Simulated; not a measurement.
# ZrO2: 8 runs along one coordinate

System: ZrO2 (12 atoms in the cell).
Method: DFT LDA, scalar-relativistic, plane waves, PAW, PAW set soft_1, no spin polarisation.

The 8 runs differ only in the geometry, by a shift of atoms along one path in a fixed cell. The shift s is measured from run 5: O10 moves along the Cartesian direction (0.00, 0.00, 1.00), and O9, O11 and O12 with it in fixed proportion. The structure derives from a Materials Project entry.

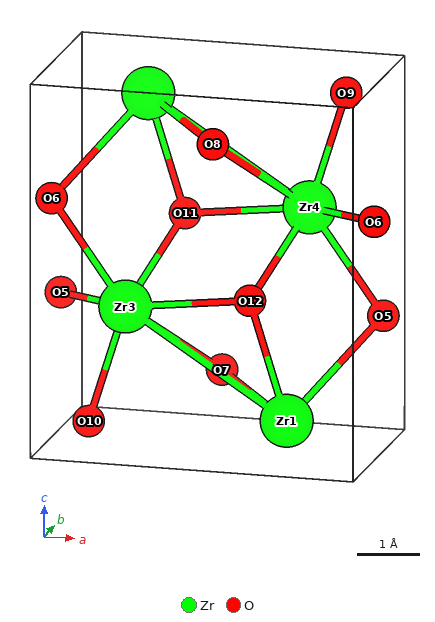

Figure 1. The structure of run 5 (ball-and-stick view of the cell of the calculation, seen slightly off an axis; atoms are numbered from 1 in the order of the input).

### Input of run 5
```yaml
crystal:
  lattice:
    - [5.4053255118, 0.0, 0.0]
    - [0.0, 3.216230123, 0.0]
    - [0.0, 0.0, 6.2924039474]
  atoms:
    - { symbol: Zr, position: [0.7543755766, 0.25, 0.1131268323] }
    - { symbol: Zr, position: [0.2456244234, 0.75, 0.8868731677] }
    - { symbol: Zr, position: [0.2543755766, 0.25, 0.3868731677] }
    - { symbol: Zr, position: [0.7456244234, 0.75, 0.6131268323] }
    - { symbol: O, position: [0.9743363865, 0.75, 0.3377933686] }
    - { symbol: O, position: [0.0256636135, 0.25, 0.6622066314] }
    - { symbol: O, position: [0.4743363865, 0.75, 0.1622066314] }
    - { symbol: O, position: [0.5256636135, 0.25, 0.8377933686] }
    - { symbol: O, position: [0.859469911, 0.75, 0.9266332374] }
    - { symbol: O, position: [0.140530089, 0.25, 0.0733667626] }
    - { symbol: O, position: [0.359469911, 0.75, 0.5733667626] }
    - { symbol: O, position: [0.640530089, 0.25, 0.4266332374] }
basis:
  ecutwfc: 520.0
kpoints:
  mp_grid: { grid: [4, 8, 4] }
hamiltonian:
  xc: lda
  pseudopotentials: { kind: paw, paw: { folder: soft_1 } }
scf:
  occupations: { method: gaussian, width: 0.05 }
output:
  forces: true
  stress: true
  eigenvalues: true
```

Command:
```bash
dft run input.yaml --threads 4 --pin off --max-ram 8192MiB --backend cpu --events-out ev --progress --plain --runs-dir out
```

Run 7 differs from it as follows:
```diff
-    - { symbol: O, position: [0.859469911, 0.75, 0.9266332374] }
-    - { symbol: O, position: [0.140530089, 0.25, 0.0733667626] }
-    - { symbol: O, position: [0.359469911, 0.75, 0.5733667626] }
-    - { symbol: O, position: [0.640530089, 0.25, 0.4266332374] }
+    - { symbol: O, position: [0.859469911, 0.75, 0.906939938] }
+    - { symbol: O, position: [0.140530089, 0.25, 0.093060062] }
+    - { symbol: O, position: [0.359469911, 0.75, 0.593060062] }
+    - { symbol: O, position: [0.640530089, 0.25, 0.406939938] }
```

### Results, with one run withheld

```tsv
run	shift s of O10 (Å)	free energy per atom, from the lowest run given (meV)	pressure (GPa)	gap on the mesh (eV)	force along the path (eV/Å)
1	−0.2478	196.00	30.43	3.27	17.843
2	−0.1858	113.69	26.55	3.32	13.964
3	−0.1239	52.33	23.63	3.21	9.761
4	−0.0620	13.67	21.76	3.06	5.152
5	0.0000	0.00	21.06	2.90	0.052
6	0.0619	14.06	21.64	2.74	−5.600
7	0.1239	?	?	?	?
8	0.1859	138.25	27.08	2.31	−18.913
```

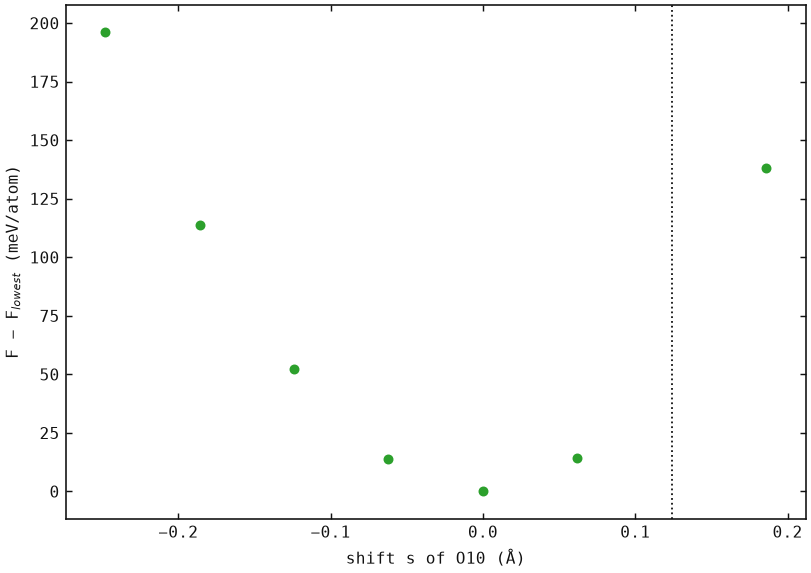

Figure 2. Free energy per atom of the runs given; the dotted line marks run 7.

Estimate the energy of run 7 from the others.

A cubic polynomial in the coordinate, fitted to the 7 runs given, misses them by at most 0.30 meV per atom. With x = s + 0.0531, it reads F = 9.8474 − 371.78 x + 3358.8 x² + 1856.5 x³ (meV per atom). At run 7 it gives 59.56 meV per atom, and the run itself gives 58.97. The slope of the fit gives a force −dF/ds of −11.901 eV/Å along the path (summed over the atoms that move), and the printed forces give −11.898 eV/Å. The fit has its minimum at s = −0.0001 Å. So low a polynomial doesn't follow these energies more closely. The gap on the mesh lies between 2.31 eV (run 8) and 3.32 eV (run 2); run 7 has 2.51 eV. These are gaps of this functional on this mesh, which can miss the band edges; they aren't the measured gap.

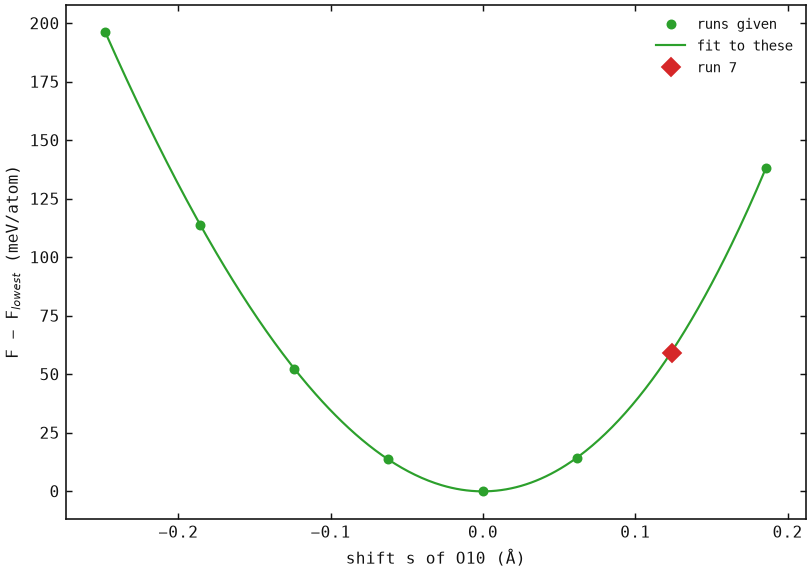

Figure 3. The fit and the withheld run.

### Output, shortened to warnings, some set-up lines, iterations and results (run 7)
```
Warning: [file] the record states the generating functional pbe (its physics header spells it `PBE`), which answers neither for hamiltonian.xc's functional nor for the lda family's — results may be inconsistent (PPs are generated against a specific XC)
Warning: [file] the record states the generating functional pbe (its physics header spells it `PBE`), which answers neither for hamiltonian.xc's functional nor for the lda family's — results may be inconsistent (PPs are generated against a specific XC)
Basis set: ecut = 520 eV, 2921 PW (Γ)
Symmetry: 8 space group operations
k-points: 45 of 128
Initial density: superposition of atomic densities (chi_scale 0.1, normalization cell, long waves kept (reshape's long-wave potential 0.00 eV rms))
[...]
SCF iter   1: F=—  HF=-20773.492116 eV  |F-HF|=—  |Δ(HF+E_count)|=         —  Δρ=6.39e-2  dr2=3.19e0  ethr=3.10e-3  ⟨swp⟩=6.0  Hψ=10370  notcnv=0  defer=3
SCF iter   2: F=—  HF=-20773.168735 eV  |F-HF|=—  |Δ(HF+E_count)|=   3.23e-1  Δρ=3.28e-2  dr2=6.81e-1  ethr=3.10e-3  ⟨swp⟩=2.3  Hψ=4461  notcnv=0  defer=219
SCF iter   3: F=—  HF=-20773.121282 eV  |F-HF|=—  |Δ(HF+E_count)|=   4.75e-2  Δρ=1.39e-2  dr2=1.64e-1  ethr=7.09e-4  ⟨swp⟩=2.6  Hψ=4537  notcnv=0  defer=219
SCF iter   4: F=—  HF=-20773.093681 eV  |F-HF|=—  |Δ(HF+E_count)|=   2.76e-2  Δρ=2.59e-3  dr2=4.80e-3  ethr=1.71e-4  ⟨swp⟩=2.0  Hψ=4120  notcnv=0  defer=219
SCF iter   5: F=—  HF=-20773.094169 eV  |F-HF|=—  |Δ(HF+E_count)|=   4.88e-4  Δρ=1.46e-3  dr2=1.57e-3  ethr=5.00e-6  ⟨swp⟩=2.0  Hψ=4047  notcnv=0  defer=84
SCF iter   6: F=—  HF=-20773.093945 eV  |F-HF|=—  |Δ(HF+E_count)|=   2.23e-4  Δρ=2.16e-4  dr2=2.40e-5  ethr=1.64e-6  ⟨swp⟩=2.0  Hψ=3812  notcnv=0  defer=84
SCF iter   7: F=—  HF=-20773.093949 eV  |F-HF|=—  |Δ(HF+E_count)|=   3.37e-6  Δρ=2.78e-5  dr2=6.30e-7  ethr=2.50e-8  ⟨swp⟩=2.4  Hψ=4672  notcnv=0  defer=84
SCF iter   8: F=-20773.093949 eV  HF=-20773.093949 eV  |F-HF|=9.39e-10  |Δ(HF+E_count)|=   4.34e-8  Δρ=3.25e-6  dr2=7.96e-9  ethr=1.04e-10  ⟨swp⟩=11.7  Hψ=11863  notcnv=0
SCF 1 converged in 8 iterations: F = -20773.093949 eV  dr2 = 7.96e-9
SCF converged after 8 iterations
Free energy (F): -20773.093949 eV
Harris-Foulkes:  -20773.093949 eV  (|F-HF|=9.39e-10)
Internal energy: -20773.093949 eV  (E = F + TS)
E sigma→0 (E₀):  -20773.093949 eV
Fermi energy:    16.372136 eV
--- Per-component energies (eV) ---
  E_band       = 39.593773
  E_kinetic    = 2653.273712
  E_local      = -3488.919758  (includes V_loc(G=0)·N_el)
  E_nonlocal   = 744.932891
  E_hartree    = 1178.907798
  E_xc         = -1196.856664
  E_vxc        = -1479.370487  (∫ρ·V_xc dr)
  E_paw        = -12652.307935  (= ΣΔE_a)
  E_vpaw       = -748.141495  (= ΣTr[D̂ρ^β])
  E_aug_tail   = 0.001734  (compensation charges beyond the density's cutoff)
  E_ewald      = -8014.382700
  E_core_change = 2.256972  (= ΣΔE_core)
  E_smearing   = -0.000000  (= −TS)
  E_closure    = 0.000000  (closes the sum)
  Σ components = -20773.093949   (vs F -20773.093949, Δ=0.00e0)
--- Forces (eV/Å), atoms counted from 1 ---
  atom   1  Zr     0.30042358     0.00000000    -1.40056383
  atom   2  Zr    -0.30042358     0.00000000     1.40056383
  atom   3  Zr     0.30042358     0.00000000     1.40056383
  atom   4  Zr    -0.30042358     0.00000000    -1.40056383
  atom   5  O      0.12604623     0.00000000    -0.02770990
  atom   6  O     -0.12604623     0.00000000     0.02770990
  atom   7  O      0.12604623     0.00000000     0.02770990
  atom   8  O     -0.12604623     0.00000000    -0.02770990
  atom   9  O      0.46403031     0.00000000     2.97443783
  atom  10  O     -0.46403031     0.00000000    -2.97443783
  atom  11  O      0.46403031     0.00000000    -2.97443783
  atom  12  O     -0.46403031     0.00000000     2.97443783
  max |Σ_I F_I| component: 4.44e-16 eV/Å
--- Stress (GPa, compression-positive) ---
       20.564597       0.000000       0.000000
        0.000000      19.361880       0.000000
        0.000000       0.000000      30.892588
  P = ⅓ Tr σ = 23.6064 GPa (236.064 kbar)
```

Warnings of the run: the PAW datasets were made with another functional.

Time and hardware: 8 timed runs behind this (LDA single point; inputs of 12 atoms) took 6.7 to 7.6 s of wall time each (median 6.8 s), on 4 threads of Arm Neoverse V2. The hosts were shared with other jobs. The program was a development build.
